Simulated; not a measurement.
Geometry relaxation, with input and output: CH₃AlClSi (charge +1) (part 1 of 2)

The run: geometry relaxation of CH₃AlClSi, charge +1. Method and program: RKS PBE-D4/def2-SVP.

Figures and captions count atoms from 1; the log counts them from 0 in places.

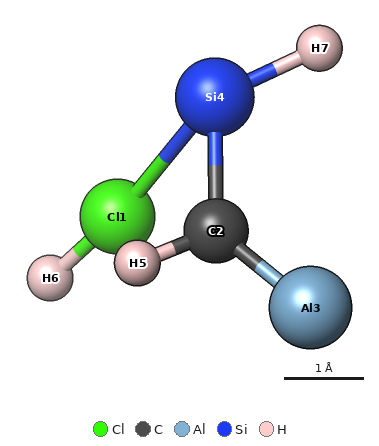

The structure as given in the input (ball-and-stick view, seen at a tilt; atoms are numbered from 1 in the order of the input). Sticks mark near contacts. Bond lengths as drawn: Al–C 1.69 Å, Cl–H 1.33 Å, Cl–Si 2.32 Å, C–H 1.12 Å, C–Si 1.79 Å and H–Si 1.48 Å.

**Input**
```yaml
crystal:
  periodic: [false, false, false]
  atoms:
    - {symbol: Cl, position_ang: [-0.001802, 0.620031, 1.354489]}
    - {symbol: C, position_ang: [-0.413954, -0.321352, -0.599398]}
    - {symbol: Al, position_ang: [-1.166205, -0.013655, -2.085318]}
    - {symbol: Si, position_ang: [1.294885, -0.604572, -0.129351]}
    - {symbol: H, position_ang: [-1.168303, -0.734629, 0.115321]}
    - {symbol: H, position_ang: [-0.731090, 1.178075, 2.316583]}
    - {symbol: H, position_ang: [2.313019, -0.220728, -1.139285]}
basis:
  gaussian: {orbitals: def2-SVP}
total_charge: 1
hamiltonian: {xc: pbe, dispersion: d4}
relax: {f_tol: 0.03, max_steps: 250}
```

Launched with:
```bash
dft run in.yaml --threads 2 --pin off --events-out ev --progress --plain --max-ram 4352MiB
```

**Log**
```
Functional definition: PBE
  name "PBE"
  cite "Perdew, Burke & Ernzerhof, Phys. Rev. Lett. 77, 3865 (1996) doi:10.1103/PhysRevLett.77.3865"
  parent pbe
  parameter kappa = 0.804
  parameter beta = 0.06672455060314922
  exchange = pbe_x(kappa = kappa, mu = beta*pi^2/3)
  correlation = pbe_c(beta = beta)
916 factors; their error is unknown
mean field evaluation 1: about -28012.8116 eV, gradient 1.0e2 eV
mean field evaluation 2: about -27828.0870 eV, gradient 1.9e2 eV
mean field evaluation 4: about -28013.4665 eV, gradient 8.1e1 eV
mean field evaluation 8: about -28045.8205 eV, gradient 6.5e0 eV
mean field evaluation 16: about -28046.0591 eV, gradient 2.6e-1 eV
mean field evaluation 32: about -28044.5359 eV, gradient 3.4e-1 eV
mean field -28045.99567534 eV, -1030.6713308102 hartree, gradient 7.0e-5 eV, S^2 0.000000; 1 other end points of the search recorded, 0 dependent functions left out
the calculation of the forces begins
reference -28045.99571239 eV, -1030.6713321715 hartree; 26, 26 occupied and 57, 57 virtual orbitals, 916 factors
relax step   1: F+E_penalty+E_count = -28046.22582739 eV  Δ(F+E_penalty+E_count) = +0.000e0 eV  max|allowed force component| = 4.943e0 eV/Å  Δτ_max = 0.0000 Å  (86 SCF iters, accepted)
these checks for a lower state are left out or cut short: starts, cluster_reference, orbital_swaps, neighbouring_geometries, increment
916 factors; their error is unknown
mean field -28047.53209022 eV, -1030.7277930156 hartree, gradient 9.7e-6 eV, S^2 0.000000; 1 other end points of the search recorded, 0 dependent functions left out
[... from here on the field's lines of each further geometry are left out, up to the last ...]
relax step   2: F+E_penalty+E_count = -28047.75631795 eV  Δ(F+E_penalty+E_count) = -1.530e0 eV  max|allowed force component| = 2.636e0 eV/Å  Δτ_max = 0.1959 Å  (74 SCF iters, accepted)
relax step   3: F+E_penalty+E_count = -28048.67972937 eV  Δ(F+E_penalty+E_count) = -9.234e-1 eV  max|allowed force component| = 1.263e0 eV/Å  Δτ_max = 0.1930 Å  (77 SCF iters, accepted)
relax step   4: F+E_penalty+E_count = -28049.06438698 eV  Δ(F+E_penalty+E_count) = -3.847e-1 eV  max|allowed force component| = 1.165e0 eV/Å  Δτ_max = 0.2000 Å  (36 SCF iters, accepted)
relax step   5: F+E_penalty+E_count = -28049.21926583 eV  Δ(F+E_penalty+E_count) = -1.549e-1 eV  max|allowed force component| = 8.552e-1 eV/Å  Δτ_max = 0.1998 Å  (30 SCF iters, accepted)
relax step   6: F+E_penalty+E_count = -28049.31607526 eV  Δ(F+E_penalty+E_count) = -9.681e-2 eV  max|allowed force component| = 4.704e-1 eV/Å  Δτ_max = 0.2000 Å  (30 SCF iters, accepted)
relax step   7: F+E_penalty+E_count = -28049.38625654 eV  Δ(F+E_penalty+E_count) = -7.018e-2 eV  max|allowed force component| = 6.606e-1 eV/Å  Δτ_max = 0.2000 Å  (30 SCF iters, accepted)
relax step   8: F+E_penalty+E_count = -28049.43077600 eV  Δ(F+E_penalty+E_count) = -4.452e-2 eV  max|allowed force component| = 9.633e-1 eV/Å  Δτ_max = 0.1923 Å  (36 SCF iters, accepted)
relax step   9: F+E_penalty+E_count = -28049.53869340 eV  Δ(F+E_penalty+E_count) = -1.079e-1 eV  max|allowed force component| = 7.247e-1 eV/Å  Δτ_max = 0.1904 Å  (30 SCF iters, accepted)
relax step  10: F+E_penalty+E_count = -28049.63533302 eV  Δ(F+E_penalty+E_count) = -9.664e-2 eV  max|allowed force component| = 3.940e-1 eV/Å  Δτ_max = 0.1948 Å  (30 SCF iters, accepted)
relax step  11: F+E_penalty+E_count = -28049.70241924 eV  Δ(F+E_penalty+E_count) = -6.709e-2 eV  max|allowed force component| = 3.931e-1 eV/Å  Δτ_max = 0.1985 Å  (31 SCF iters, accepted)
relax step  12: F+E_penalty+E_count = -28049.73591487 eV  Δ(F+E_penalty+E_count) = -3.350e-2 eV  max|allowed force component| = 5.127e-1 eV/Å  Δτ_max = 0.1950 Å  (30 SCF iters, accepted)
relax step  13: F+E_penalty+E_count = -28049.76964462 eV  Δ(F+E_penalty+E_count) = -3.373e-2 eV  max|allowed force component| = 4.627e-1 eV/Å  Δτ_max = 0.1894 Å  (29 SCF iters, accepted)
relax step  14: F+E_penalty+E_count = -28049.79740461 eV  Δ(F+E_penalty+E_count) = -2.776e-2 eV  max|allowed force component| = 1.785e-1 eV/Å  Δτ_max = 0.2000 Å  (30 SCF iters, accepted)
relax step  15: F+E_penalty+E_count = -28049.80321722 eV  Δ(F+E_penalty+E_count) = -5.813e-3 eV  max|allowed force component| = 1.178e-1 eV/Å  Δτ_max = 0.0993 Å  (31 SCF iters, accepted)
relax step  16: F+E_penalty+E_count = -28049.80591447 eV  Δ(F+E_penalty+E_count) = -2.697e-3 eV  max|allowed force component| = 1.246e-1 eV/Å  Δτ_max = 0.1478 Å  (29 SCF iters, accepted)
relax step  17: F+E_penalty+E_count = -28049.81001607 eV  Δ(F+E_penalty+E_count) = -4.102e-3 eV  max|allowed force component| = 1.790e-1 eV/Å  Δτ_max = 0.0658 Å  (29 SCF iters, accepted)
relax step  18: F+E_penalty+E_count = -28049.81170004 eV  Δ(F+E_penalty+E_count) = -1.684e-3 eV  max|allowed force component| = 1.337e-1 eV/Å  Δτ_max = 0.0899 Å  (31 SCF iters, accepted)
relax step  19: F+E_penalty+E_count = -28049.81384535 eV  Δ(F+E_penalty+E_count) = -2.145e-3 eV  max|allowed force component| = 7.139e-2 eV/Å  Δτ_max = 0.0405 Å  (30 SCF iters, accepted)
relax step  20: F+E_penalty+E_count = -28049.81418328 eV  Δ(F+E_penalty+E_count) = -3.379e-4 eV  max|allowed force component| = 7.035e-2 eV/Å  Δτ_max = 0.0276 Å  (30 SCF iters, accepted)
relax step  21: F+E_penalty+E_count = -28049.81460101 eV  Δ(F+E_penalty+E_count) = -4.177e-4 eV  max|allowed force component| = 4.431e-2 eV/Å  Δτ_max = 0.0135 Å  (31 SCF iters, accepted)
relax step  22: F+E_penalty+E_count = -28049.81478995 eV  Δ(F+E_penalty+E_count) = -1.889e-4 eV  max|allowed force component| = 3.102e-2 eV/Å  Δτ_max = 0.0162 Å  (31 SCF iters, accepted)
relax step  23: F+E_penalty+E_count = -28049.81488339 eV  Δ(F+E_penalty+E_count) = -9.345e-5 eV  max|allowed force component| = 2.544e-2 eV/Å  Δτ_max = 0.0133 Å  (31 SCF iters, accepted)
relax step  24: F+E_penalty+E_count = -28049.81500493 eV  Δ(F+E_penalty+E_count) = -1.215e-4 eV  max|allowed force component| = 4.050e-2 eV/Å  Δτ_max = 0.0310 Å  (30 SCF iters, accepted)
relax step  25: F+E_penalty+E_count = -28049.81502121 eV  Δ(F+E_penalty+E_count) = -1.628e-5 eV  max|allowed force component| = 6.109e-2 eV/Å  Δτ_max = 0.0293 Å  (30 SCF iters, accepted)
relax step  26: F+E_penalty+E_count = -28049.81513156 eV  Δ(F+E_penalty+E_count) = -1.104e-4 eV  max|allowed force component| = 6.977e-2 eV/Å  Δτ_max = 0.0203 Å  (30 SCF iters, accepted)
the calculation of the forces begins
reference -28049.62645254 eV, -1030.8047594111 hartree; 26, 26 occupied and 57, 57 virtual orbitals, 916 factors
relax step  27: F+E_penalty+E_count = -28049.81532021 eV  Δ(F+E_penalty+E_count) = -1.887e-4 eV  max|allowed force component| = 1.545e-3 eV/Å  Δτ_max = 0.0184 Å  (31 SCF iters, accepted)
916 factors; their error is unknown
mean field evaluation 256: about -28049.6264 eV, gradient 6.8e-3 eV
```

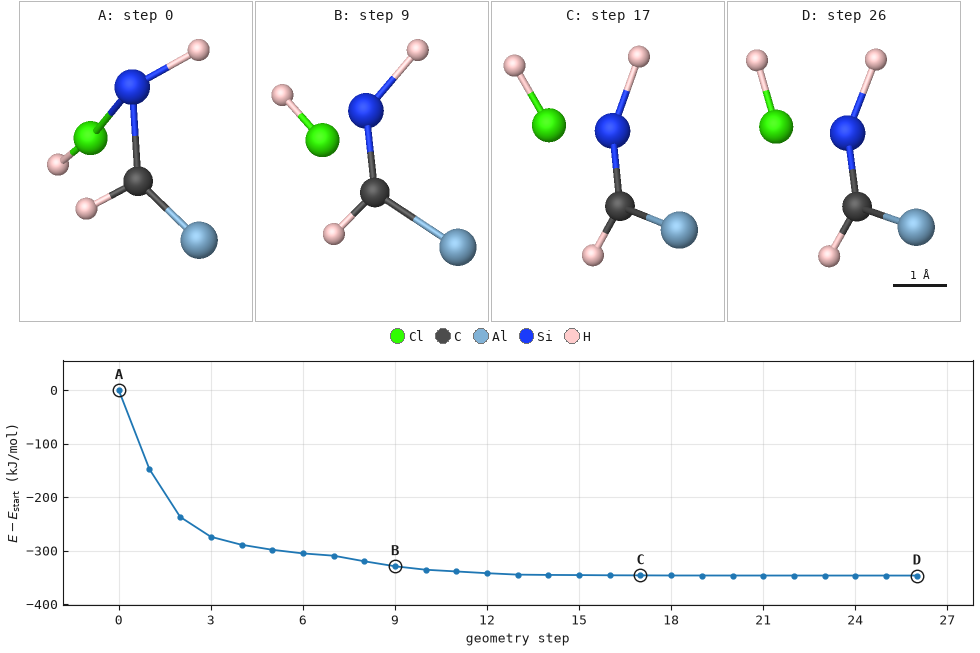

Frames of the relaxation (ball-and-stick view, seen at a tilt) above the curves, on which the letters mark them (the first geometry is step 0 here and step 1 in the log).

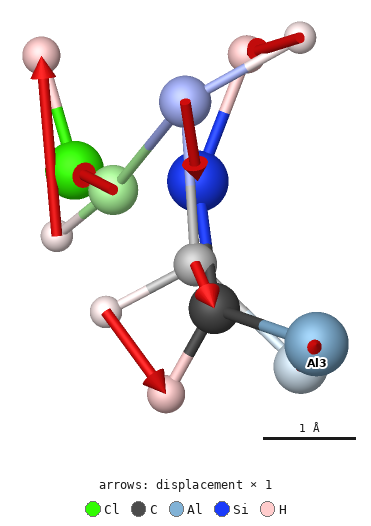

Start (faint) and end (solid) with the displacements as red arrows, at true length (ball-and-stick view, seen at a tilt). The two geometries are laid on each other by the best rigid fit. The largest move after the best rigid fit is that of H6, 1.99 Å. Largest moves by element: H 1.99 Å, Al 1.60 Å, Si 1.09 Å, Cl 0.99 Å, C 0.67 Å. Among the contacts that change: C2–Al3 1.694 → 2.060 Å, Cl1–Si4 2.320 → 2.573 Å, C2–Si4 1.795 → 1.693 Å, Cl1–H6 1.330 → 1.312 Å. Among the angles that change: C2–Si4–H7 115.7° → 136.2°, Si4–C2–H5 114.6° → 121.3°, Al3–C2–H5 109.2° → 106.8°. After 26 geometry steps the energy has fallen by 346.3 kJ/mol. The largest force component goes from 4.9 to 0.0015 eV/Å. (Atoms are counted from 1 in the order of the input.)

```
mean field -28049.62641385 eV, -1030.8047579892 hartree, gradient 1.4e-5 eV, S^2 0.000000; 1 other end points of the search recorded, 0 dependent functions left out
the calculation of the forces begins
reference -28049.62645254 eV, -1030.8047594111 hartree; 26, 26 occupied and 57, 57 virtual orbitals, 916 factors
Total energy: -28049.81535890 eV, -1030.8117015920 hartree
Atom 0 at    -0.124630     1.046797     2.241051 Å, force    -0.001471    -0.000664     0.000578 eV/Å
Atom 1 at    -0.713801    -0.617696    -1.121125 Å, force    -0.000561     0.000826     0.001545 eV/Å
Atom 2 at    -0.574229    -1.303905    -3.058242 Å, force     0.000318     0.000569    -0.000337 eV/Å
Atom 3 at     0.415035     0.120021    -0.097476 Å, force    -0.000343    -0.000447    -0.000648 eV/Å
Atom 4 at    -1.759383    -0.798101    -0.791497 Å, force     0.000725    -0.000446    -0.000695 eV/Å
Atom 5 at     1.031947     0.932676     2.849061 Å, force     0.001400     0.001248    -0.000817 eV/Å
Atom 6 at     1.851610     0.523378    -0.188730 Å, force    -0.000067    -0.001086     0.000374 eV/Å
Dipole moment:     0.394951    -0.040831     0.012393 e Å
```

**Trajectory as extended XYZ (Å, eV, eV/Å), 27 frames, from step=1 to step=27**
```
7
Properties=species:S:1:pos:R:3:forces:R:3 step=1 energy=-28046.22583
Cl   -0.0018    0.6200    1.3545   -1.0055   2.5840   4.0283
C    -0.4140   -0.3214   -0.5994    2.7340  -2.7617   2.6729
Al   -1.1662   -0.0137   -2.0853   -2.5061   0.9636  -4.9428
Si    1.2949   -0.6046   -0.1294    0.6173  -1.1943  -1.3055
H    -1.1683   -0.7346    0.1153   -0.3486  -0.2913  -0.9973
H    -0.7311    1.1781    2.3166    0.1135   0.6457   1.1389
H     2.3130   -0.2207   -1.1393    0.3955   0.0540  -0.5944
7
Properties=species:S:1:pos:R:3:forces:R:3 step=2 energy=-28047.75632
Cl   -0.0328    0.6973    1.4941   -1.0888   1.5611   2.3209
C    -0.3951   -0.4153   -0.6542    2.4481  -2.0622   1.6874
Al   -1.1826   -0.0127   -2.1925   -1.3549   0.6730  -2.6361
Si    1.3092   -0.6168   -0.1482   -0.5649  -0.3280  -1.2908
H    -1.1900   -0.7946    0.0296   -0.2196  -0.0001  -0.4780
H    -0.7121    1.2750    2.4858    0.4723   0.1994   0.5087
H     2.3300   -0.2296   -1.1817    0.3078  -0.0432  -0.1122
7
Properties=species:S:1:pos:R:3:forces:R:3 step=3 energy=-28048.67973
Cl   -0.0922    0.7823    1.6011   -0.8771   0.9003   1.2211
C    -0.3595   -0.5910   -0.7258    1.2631  -0.9952   1.0906
Al   -1.2222    0.0195   -2.2779   -0.4594   0.2823  -0.8949
Si    1.3246   -0.6306   -0.1957   -0.9008  -0.1752  -1.1050
H    -1.2050   -0.7942   -0.0056    0.2408   0.0463  -0.5391
H    -0.6994    1.3498    2.6416    0.5387  -0.0372   0.0739
H     2.3803   -0.2328   -1.2048    0.1946  -0.0214   0.1535
7
Properties=species:S:1:pos:R:3:forces:R:3 step=4 energy=-28049.06439
Cl   -0.2667    0.8298    1.6638   -0.4540   0.7287   1.1651
C    -0.3295   -0.6429   -0.7634    0.5636  -0.3612   0.2358
Al   -1.2546   -0.0346   -2.3502   -0.1741   0.0942  -0.3931
Si    1.3268   -0.6506   -0.2820   -0.3284   0.0098  -0.5265
H    -1.1696   -0.7362   -0.0396   -0.0741  -0.1355  -0.1334
H    -0.6307    1.3969    2.8235    0.3941  -0.2961  -0.5300
H     2.4509   -0.2593   -1.2190    0.0730  -0.0399   0.1821
7
Properties=species:S:1:pos:R:3:forces:R:3 step=5 energy=-28049.21927
Cl   -0.1979    0.9651    1.7514   -0.4310   0.4415   0.8552
C    -0.3675   -0.7185   -0.8456    0.0823  -0.1227   0.1943
Al   -1.2736   -0.0515   -2.4640   -0.0303   0.0310  -0.1471
Si    1.2613   -0.7107   -0.3188    0.0598   0.2490  -0.3374
H    -1.2336   -0.8820   -0.1603    0.0860  -0.0821  -0.1118
H    -0.5257    1.4577    2.9559    0.4179  -0.3296  -0.7060
H     2.4635   -0.1570   -1.0855   -0.1847  -0.1869   0.2528
7
Properties=species:S:1:pos:R:3:forces:R:3 step=6 energy=-28049.31607
Cl   -0.2029    1.0585    1.8039   -0.2125   0.2137   0.4580
C    -0.4089   -0.7700   -0.9170    0.4655   0.0183   0.3787
Al   -1.2553   -0.0850   -2.5639   -0.0450   0.0039  -0.1617
Si    1.1884   -0.6231   -0.2902   -0.4704   0.0096  -0.2553
H    -1.2877   -1.0229   -0.2773    0.0834  -0.0213  -0.0889
H    -0.3532    1.4783    3.0551    0.2549  -0.2074  -0.4694
H     2.4462   -0.1326   -0.9775   -0.0759  -0.0168   0.1388
7
Properties=species:S:1:pos:R:3:forces:R:3 step=7 energy=-28049.38626
Cl   -0.2014    1.0961    1.8099   -0.0685   0.2086   0.6180
C    -0.4528   -0.7508   -0.9446    0.4244  -0.1251   0.3387
Al   -1.2198   -0.1717   -2.6731   -0.0310   0.0103  -0.1390
Si    1.1090   -0.5802   -0.2412   -0.4867   0.0748  -0.2136
H    -1.3456   -1.0928   -0.3668    0.1158   0.0752  -0.0868
H    -0.1584    1.4575    3.0950    0.1588  -0.2370  -0.6606
H     2.3954   -0.0550   -0.8461   -0.1127  -0.0068   0.1434
```

The run behind this (7 atoms in its input) took 36 s of wall time on 2 threads of Arm Neoverse V2. The host was shared, so the time is rough. The program was a development build.
